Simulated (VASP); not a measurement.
# Na2Sc with vdW-DF-cx: from relaxation to properties

What structure does Na2Sc take at this level, and what are its properties? The steps: first try, rough relaxation of the start cell, full relaxation (vdW-DF-cx), single point with fields (vdW-DF-cx), band structure (vdW-DF-cx), total and projected DOS (vdW-DF-cx), core levels (vdW-DF-cx), electric field gradients (vdW-DF-cx) and zone-centre phonons (vdW-DF-cx). The cell is invented: other elements were put on sites of a known structure type. It may not be a known or stable phase.

Main program and level: VASP 6.6.1; vdW-DF-cx; plane waves and PAW (Na_pv, Sc_sv); invented cell.

## Step 1: Set-up

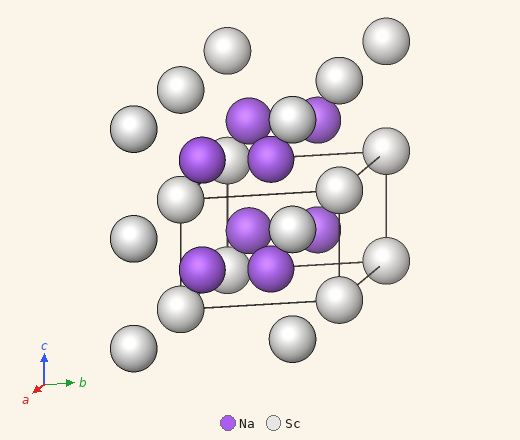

The cell as given, slightly off an axis (sodium purple, scandium white). 2×1×2 cells are drawn. Some periodic images of atoms are drawn too.

## Step 2: First try

This run is made with a changed input; what comes of it follows.

INCAR reads:

```
SYSTEM = Na2Sc
PREC = Accurate
ENCUT = 400
EDIFF = 1E-06
NELM = 52
ISMEAR = -1
SIGMA = 0.05
LREAL = .FALSE.
ALGO = Normal
GGA = CX
AGGAC = 0
LUSE_VDW = .TRUE.
LASPH = .TRUE.
NBANDS = 18
LORBIT = 11
LWAVE = .FALSE.
LCHARG = .FALSE.
IBRION = 2
NSW = 30
ISIF = 3
EDIFFG = -0.01
IVDW = 99
```

POSCAR reads:

```
Na2Sc
1.0
    4.5948014500      0.0000000000      0.0000000000
   -2.2974007200      3.9792147800      0.0000000000
    0.0000000000      0.0000000000      3.1911677700
Na Sc
2 1
Direct
    0.3333333300      0.6666666700      0.4300000100
    0.6666666700      0.3333333300      0.5699999900
    0.0000000000      0.0000000000      0.0000000000
```

KPOINTS reads:

```
Automatic mesh
0
Gamma
5 5 6
0 0 0
```

The projector-augmented-wave data sets are Na_pv and Sc_sv (PBE family, release 64).

The run is started by

```console
mpirun -np 1 vasp_std
```

Log:

```text
[banner, memory and clock lines left out]
running    1 mpi-ranks, on    1 nodes
[...]
|                                                                             |
|               ----> ADVICE to this user running VASP <----                  |
|                                                                             |
|     You have switched on vdW-DFT.                                           |
|     This routine was written and supplied by Jiri Klimes. We recommend      |
|     that you carefully read and cite the following publications:            |
|       J. Klimes, D.R. Bowler, A. Michelides                                 |
|          J. Phys.: Cond Matt. 22 022201 (2010)                              |
|       J. Klimes, D.R. Bowler, A. Michelides                                 |
|          Phys. Rev. B. 83, 195131 (2011)                                    |
|     and references therein.                                                 |
|                                                                             |

|                                                                             |
|               ----> ADVICE to this user running VASP <----                  |
|                                                                             |
|     You enforced a specific xc type in the INCAR file but a different       |
|     [... a line on the potential file left out ...]
|     I HOPE YOU KNOW WHAT YOU ARE DOING!                                     |
|                                                                             |

 LDA part: xc-table for (Slater+PW92), standard interpolation
 POSCAR, INCAR and KPOINTS ok, starting setup
[...]
entering main loop
       N       E                     dE             d eps       ncg     rms          rms(c)
DAV:   1     0.225056401924E+03    0.22506E+03   -0.11484E+04   880   0.136E+03
DAV:   2     0.104328723472E+02   -0.21462E+03   -0.21286E+03   872   0.450E+02
DAV:   3     0.424725414899E+00   -0.10008E+02   -0.96796E+01  1176   0.110E+02
DAV:   4     0.128385088219E+00   -0.29634E+00   -0.29460E+00  1184   0.203E+01
[...]
DAV:  10     0.848470960812E+00    0.23256E-04   -0.57697E-04  1226   0.235E-01    0.267E-02
DAV:  11     0.848485487284E+00    0.14526E-04   -0.73254E-05  1128   0.708E-02    0.336E-03
DAV:  12     0.848485507614E+00    0.20331E-07   -0.31726E-06  1008   0.191E-02
   1 F= 0.84848551E+00 E0= 0.86418699E+00  d E =0.848486E+00
[... from here on, the cycles between the ionic steps are left out ...]
   2 F= -.26427203E+00 E0= -.25009173E+00  d E =-.111276E+01
   3 F= -.42187469E+00 E0= -.40711235E+00  d E =-.127036E+01
   4 F= -.43648403E+00 E0= -.42126862E+00  d E =-.128497E+01
   5 F= -.43630011E+00 E0= -.42098317E+00  d E =-.128479E+01
[...]
hard stop encountered!  aborting job ...
[...]
|     The electronic self-consistency was not achieved in the given           |
[...]
soft stop encountered!  aborting job ...
   6 F= -.54075891E+00 E0= -.52713747E+00  d E =-.272429E-01
 deleting file STOPCAR
```

Run time: 4.2 min. Hardware: 1 MPI rank of AMD EPYC 7R43, shared host; peak memory 0.3 GiB.

The logs omit lines about the potential files and the build; timing stands in the text.

The run was stopped at its time limit, by a STOPCAR file.

By then 5 ionic steps had been finished.

## Step 3: Rough relaxation of the start cell

The start is only an estimate, so a cheap relaxation brings it near a minimum before any careful run.

INCAR reads:

```
SYSTEM = Na2Sc
PREC = Normal
ENCUT = 400
EDIFF = 1E-05
NELM = 60
ISMEAR = -1
SIGMA = 0.05
LREAL = .FALSE.
ALGO = Fast
GGA = CX
AGGAC = 0
LUSE_VDW = .TRUE.
LASPH = .TRUE.
NBANDS = 18
LORBIT = 11
LWAVE = .FALSE.
LCHARG = .FALSE.
IBRION = 2
NSW = 40
ISIF = 3
EDIFFG = -0.04
```

POSCAR is that of step 2.

KPOINTS reads:

```
Automatic mesh
0
Gamma
4 4 5
0 0 0
```

The run is started by

```console
mpirun -np 1 vasp_std
```

Log:

```text
[banner, memory and clock lines left out]
running    1 mpi-ranks, on    1 nodes
 distrk:  each k-point on    1 cores,    1 groups
 distr:  one band on    1 cores,    1 groups

 POSCAR found type information on POSCAR NaSc
 POSCAR found :  2 types and       3 ions
 [... a notice as in an earlier step ...]

 [... a notice as in an earlier step ...]

 LDA part: xc-table for (Slater+PW92), standard interpolation
 POSCAR, INCAR and KPOINTS ok, starting setup
 FFT: planning ... GRIDC
 FFT: planning ... GRID_SOFT
 FFT: planning ... GRID
 WAVECAR not read
 entering main loop
       N       E                     dE             d eps       ncg     rms          rms(c)
DAV:   1     0.221320188762E+03    0.22132E+03   -0.11227E+04   504   0.135E+03
DAV:   2     0.982009060954E+01   -0.21150E+03   -0.20977E+03   504   0.451E+02
DAV:   3     0.330656119567E+00   -0.94894E+01   -0.92984E+01   710   0.110E+02
DAV:   4     0.898323973556E-01   -0.24082E+00   -0.24000E+00   724   0.185E+01
DAV:   5     0.839410600533E-01   -0.58913E-02   -0.58869E-02   660   0.264E+00    0.514E+00
RMM:   6     0.899388722037E+00    0.81545E+00   -0.14784E+00   509   0.117E+01    0.149E+00
RMM:   7     0.811471917247E+00   -0.87917E-01   -0.17996E+00   550   0.560E+00    0.105E+00
RMM:   8     0.837523718833E+00    0.26052E-01   -0.19183E-01   525   0.442E+00    0.783E-01
RMM:   9     0.840211974940E+00    0.26883E-02   -0.68572E-02   540   0.241E+00    0.256E-01
RMM:  10     0.841278037780E+00    0.10661E-02   -0.18632E-02   597   0.136E+00    0.123E-01
RMM:  11     0.840631816171E+00   -0.64622E-03   -0.77800E-03   584   0.497E-01    0.400E-02
RMM:  12     0.840557292086E+00   -0.74524E-04   -0.12119E-03   515   0.191E-01    0.310E-02
RMM:  13     0.840581914000E+00    0.24622E-04   -0.24124E-04   455   0.134E-01    0.140E-02
RMM:  14     0.840577022615E+00   -0.48914E-05   -0.50256E-05   407   0.569E-02
   1 F= 0.84057702E+00 E0= 0.85237541E+00  d E =0.840577E+00
 curvature:   0.00 expect dE= 0.000E+00 dE for cont linesearch  0.000E+00
 trial: gam= 0.00000 g(F)=  0.202E-03 g(S)=  0.183E+01 ort = 0.000E+00 (trialstep = 0.100E+01)
 search vector abs. value=  0.183E+01
 bond charge predicted
       N       E                     dE             d eps       ncg     rms          rms(c)
DAV:   1    -0.238835512306E+02   -0.24724E+02   -0.56590E+02   638   0.392E+02    0.419E+01
RMM:   2    -0.893116168612E+01    0.14952E+02   -0.70951E+01   592   0.825E+01    0.158E+01
RMM:   3    -0.231866803295E+01    0.66125E+01   -0.73391E+00   542   0.339E+01    0.101E+01
RMM:   4    -0.330316900165E+01   -0.98450E+00   -0.15561E+01   535   0.460E+01    0.116E+01
RMM:   5    -0.332517940783E+01   -0.22010E-01   -0.14748E+00   629   0.109E+01    0.116E+01
RMM:   6    -0.208290742143E+01    0.12423E+01   -0.46443E-01   557   0.538E+00    0.937E+00
RMM:   7    -0.108896976170E+01    0.99394E+00   -0.95616E-01   569   0.679E+00    0.833E+00
RMM:   8    -0.108062291481E+01    0.83468E-02   -0.19464E-01   577   0.428E+00    0.120E+01
RMM:   9    -0.118559820414E+01   -0.10498E+00   -0.80008E-01   609   0.889E+00    0.224E+01
RMM:  10    -0.436402321332E+00    0.74920E+00   -0.16016E+00   645   0.102E+01    0.827E+00
RMM:  11    -0.417677880252E+00    0.18724E-01   -0.36690E+00   678   0.135E+01    0.105E+01
RMM:  12    -0.462948697414E+00   -0.45271E-01   -0.39128E-01   634   0.339E+00    0.940E+00
RMM:  13    -0.301058192897E+00    0.16189E+00   -0.18090E-01   596   0.279E+00    0.346E+00
RMM:  14    -0.253266311100E+00    0.47792E-01   -0.20114E-01   624   0.365E+00    0.149E+00
RMM:  15    -0.258076180738E+00   -0.48099E-02   -0.11589E-02   565   0.972E-01    0.619E-01
RMM:  16    -0.253684060426E+00    0.43921E-02   -0.19551E-02   590   0.120E+00    0.142E+00
RMM:  17    -0.254867327451E+00   -0.11833E-02   -0.84613E-03   587   0.612E-01    0.852E-01
RMM:  18    -0.256112271234E+00   -0.12449E-02   -0.33714E-03   548   0.278E-01    0.764E-01
RMM:  19    -0.255347281573E+00    0.76499E-03   -0.15739E-03   575   0.393E-01    0.311E-01
RMM:  20    -0.255122521654E+00    0.22476E-03   -0.70961E-04   562   0.251E-01    0.131E-01
RMM:  21    -0.255102704784E+00    0.19817E-04   -0.19906E-04   491   0.124E-01    0.962E-02
RMM:  22    -0.255099398975E+00    0.33058E-05   -0.11792E-04   467   0.978E-02    0.209E-02
RMM:  23    -0.255099235161E+00    0.16381E-06   -0.45169E-05   413   0.617E-02
   2 F= -.25509924E+00 E0= -.24404650E+00  d E =-.109568E+01
[...]
3 F= -.39940753E+00 E0= -.38749814E+00  d E =-.123998E+01
[...]
4 F= -.41509673E+00 E0= -.40253447E+00  d E =-.125567E+01
[...]
5 F= -.46946612E+00 E0= -.45414803E+00  d E =-.543694E-01
[...]
6 F= -.54209849E+00 E0= -.51944239E+00  d E =-.127002E+00
[...]
7 F= -.54524138E+00 E0= -.52454445E+00  d E =-.130145E+00
[...]
8 F= -.54587523E+00 E0= -.52462524E+00  d E =-.130778E+00
 curvature:  -1.13 expect dE=-0.112E-02 dE for cont linesearch -0.173E-06
 trial: gam= 0.00267 g(F)=  0.548E-04 g(S)=  0.934E-03 ort =-0.892E-04 (trialstep = 0.169E+01)
 search vector abs. value=  0.988E-03
 bond charge predicted
       N       E                     dE             d eps       ncg     rms          rms(c)
DAV:   1    -0.577938983872E+00   -0.32065E-01   -0.76487E-01   654   0.126E+01    0.118E+00
RMM:   2    -0.547330636239E+00    0.30608E-01   -0.78932E-02   518   0.320E+00    0.414E-01
RMM:   3    -0.547620094505E+00   -0.28946E-03   -0.30554E-02   563   0.115E+00    0.224E-01
RMM:   4    -0.546862324735E+00    0.75777E-03   -0.36747E-03   548   0.586E-01    0.915E-02
RMM:   5    -0.546787114257E+00    0.75210E-04   -0.15684E-03   580   0.380E-01    0.331E-02
RMM:   6    -0.546767584319E+00    0.19530E-04   -0.30718E-04   553   0.197E-01    0.588E-03
RMM:   7    -0.546774938693E+00   -0.73544E-05   -0.79103E-05   434   0.712E-02
   9 F= -.54677494E+00 E0= -.52552755E+00  d E =-.899710E-03
 trial-energy change:   -0.000900  1 .order   -0.000904   -0.001673   -0.000135
 step:   1.8422(harm=  1.8422)  dis= 0.00213  next Energy=    -0.546785 (dE=-0.910E-03)
 reached required accuracy - stopping structural energy minimisation
```

Elapsed: 3.9 min, on 1 MPI rank; peak memory 0.2 GiB.

Parts of OUTCAR (step 3):

```text
ion  position               nearest neighbor table
   1  0.333  0.667  0.430-   2 2.69   2 2.69   2 2.69   3 2.99   3 2.99   3 2.99
   2  0.667  0.333  0.570-   1 2.69   1 2.69   1 2.69   3 2.99   3 2.99   3 2.99
   3  0.000  0.000  0.000-   1 2.99   2 2.99   1 2.99   2 2.99   2 2.99   1 2.99

  LATTYP: Found a hexagonal cell.
 ALAT       =     4.5948014500
 C/A-ratio  =     0.6945170112

 Subroutine GETGRP returns: Found 12 space group operations
 (whereof 12 operations were pure point group operations)

The static configuration has the point symmetry D_3d.

 Found     14 irreducible k-points:

   k-points           NKPTS =     14   k-points in BZ     NKDIM =     14   number of bands    NBANDS=     18

   dimension x,y,z NGX =    24 NGY =   24 NGZ =   16
   dimension x,y,z NGXF=    48 NGYF=   48 NGZF=   32

   ENCUT  =  400.0 eV  29.40 Ry    5.42 a.u.   7.49  7.49  5.20*2*pi/ulx,y,z

   NELECT =      25.0000    total number of electrons

 k-points in reciprocal lattice and weights: Automatic mesh
   0.00000000  0.00000000  0.00000000       0.013
   0.25000000  0.00000000  0.00000000       0.075
   0.50000000  0.00000000  0.00000000       0.038
   0.25000000  0.25000000  0.00000000       0.075
   0.00000000  0.00000000  0.20000000       0.025
   0.25000000  0.00000000  0.20000000       0.075
   0.00000000  0.25000000  0.20000000       0.075
   0.50000000  0.00000000  0.20000000       0.075
   0.25000000  0.25000000  0.20000000       0.150
[...]
0.50000000  0.00000000  0.40000000       0.075
   0.25000000  0.25000000  0.40000000       0.150

 average (electrostatic) potential at core
       1 -48.4371       2 -48.4371       3 -50.3367

 E-fermi :   1.4782

 k-point     1 :       0.0000    0.0000    0.0000
  band No.  band energies     occupation
    ...
     10     -22.7028      2.00000
     11      -2.5992      2.00000
     12       1.1880      1.99399
     13       1.5171      0.62951
     14       1.5172      0.62857
     15       3.1103      0.00000
     16       3.1103      0.00000
     17       3.5686      0.00000
     18       3.5686      0.00000

 k-point     2 :       0.2500    0.0000    0.0000
  band No.  band energies     occupation
    ...
      9     -22.7061      2.00000
     10     -22.7010      2.00000
     11      -2.2000      2.00000
     12       0.6494      2.00000
     13       1.1671      1.99604
     14       1.6510      0.06124
     15       2.3273      0.00000
     16       2.7146      0.00000
     17       3.5558      0.00000
     18       3.5650      0.00000

 k-point     3 :       0.5000    0.0000    0.0000
  band No.  band energies     occupation
    ...
      9     -22.7084      2.00000
     10     -22.6985      2.00000
     11      -1.3437      2.00000
     12      -0.6109      2.00000
     13       1.0002      1.99986
     14       1.9261      0.00026
     15       2.0663      0.00002
     16       2.2470      0.00000
     17       3.5430      0.00000
     18       3.5611      0.00000

Total vdW correction in eV:      5.7873854

  Total        0.0005087      0.0005087     -0.0198633      0.0000000      0.0000000     -0.0000000
  in kB        0.0091096      0.0091096     -0.3556993      0.0000000      0.0000000     -0.0000000
  external PRESSURE =      -0.1124934 kB  Pullay stress =       0.0000000 kB

  energy-cutoff  :      400.00
  volume of cell :       89.47
      direct lattice vectors                 reciprocal lattice vectors
     5.658087523  0.000000001  0.000000000     0.176738164  0.102039826 -0.000000000
    -2.829043754  4.900047529 -0.000000000    -0.000000000  0.204079653  0.000000000
     0.000000000 -0.000000000  3.227082724    -0.000000000  0.000000000  0.309877399

 POSITION                                       TOTAL-FORCE (eV/Angst)
 -----------------------------------------------------------------------------------
     -0.00000      3.26670      1.39902         0.000000     -0.000000      0.016778
      2.82904      1.63335      1.82806        -0.000000      0.000000     -0.016778
     -0.00000      0.00000     -0.00000        -0.000000     -0.000000      0.000000
 -----------------------------------------------------------------------------------
    total drift:                                0.000000     -0.000000      0.000000

  FREE ENERGIE OF THE ION-ELECTRON SYSTEM (eV)
  ---------------------------------------------------
  free  energy   TOTEN  =        -0.5467749387 eV

  energy  without entropy=       -0.5042801533  energy(sigma->0) =       -0.52552755

Total vdW correction in eV:      5.7873216

 reached required accuracy - stopping structural energy minimisation

 total charge
# of ion       s       p       d       tot
------------------------------------------
    1        0.110   5.980   0.000   6.090
    2        0.110   5.980   0.000   6.090
    3        2.282   6.033   0.938   9.252
--------------------------------------------------
tot          2.501  17.993   0.938  21.432

[... 3 further parts left out ...]
```

This run has no spin polarisation. Its electron count is odd, so without a moment it is a metal by construction. The k-mesh is coarse for a metal. This relaxation is a rough one on cheap settings, only to bring the start near its minimum. The PAW data sets were made with PBE, which is usual practice but a small mismatch for other functionals. After so large a change of volume the plane waves of the start cell no longer fit, so the final stress carries a basis-set error. The run keeps the 12 symmetry operations of its start, so it cannot find a distortion of lower symmetry.

The steps of the relaxation:

```csv
step,energy less that of the first step (eV),largest force (eV/Å),pressure (GPa),volume (Å³)
1,0.0000,0.0458,16.64,58.35
2,-1.0957,0.0472,3.65,77.09
3,-1.2400,0.0287,0.77,86.74
4,-1.2557,0.0328,-0.27,91.34
5,-1.3100,0.0267,-0.25,91.23
6,-1.3827,0.0200,-0.25,90.26
7,-1.3858,0.0314,-0.24,90.57
8,-1.3865,0.0238,-0.25,90.49
9,-1.3874,0.0168,-0.01,89.47
```

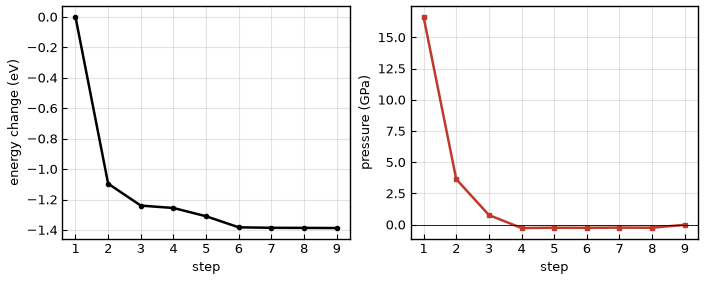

Energy and pressure along the relaxation.

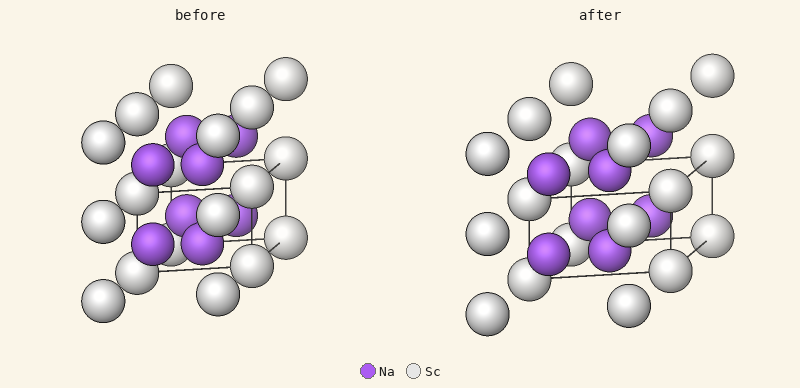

The structure before and after the relaxation, drawn at the same scale.

```csv
cell as run,before,after,change
a (Å),4.595,5.658,+23.1 %
b (Å),4.595,5.658,+23.1 %
c (Å),3.191,3.227,+1.1 %
volume (Å³/atom),19.45,29.82,+53.3 %
```

The atoms that moved most (Å, as changes of fractional coordinates times the final cell):

```csv
atom,dx,dy,dz,length
Na1,0.000,0.000,0.011,0.011
Na2,0.000,0.000,-0.011,0.011
```

The relaxed structure:

```
Na Sc
1.0
     5.65809    0.00000    0.00000
    -2.82904    4.90005    0.00000
     0.00000    0.00000    3.22708
Na Sc
2 1
Direct
  0.33333 0.66667 0.43352
  0.66667 0.33333 0.56648
  0.00000 0.00000 0.00000
```

Numbers from this step:

```yaml
electrons: 25
bands: 18
irreducible_k_points: 14
symmetry_operations: 12
free_energy_toten: -0.5468 eV
energy_at_zero_smearing: -0.5255 eV
fermi_energy: 1.478 eV
pressure: -0.01125 GPa
metallic: yes
scf_cycles_over_all_ionic_steps: 97
```

It ends with a largest force of 0.017 eV/Å and a pressure of -0.01 GPa.

[end of part 1 of 4]

[Lines on the potential files, build, host, timing and source positions are cut from VASP's logs without a mark.]

[Logs are printed without paths, hosts, clocks, repeated set-up lines and the standing remarks that a program may print on its own settings, such as how far it seeks lower states.]

[Hosts, paths, dates, database ids (printed as entryN), source tags and the programs' standing remarks are cut or masked in the printed files.]

[A measured line is paired with the nearest computed mode of its activity, which favours agreement.]

[In band tables of VASP the shares of atoms and orbitals are scaled to a sum of 1 inside the atoms' spheres.]
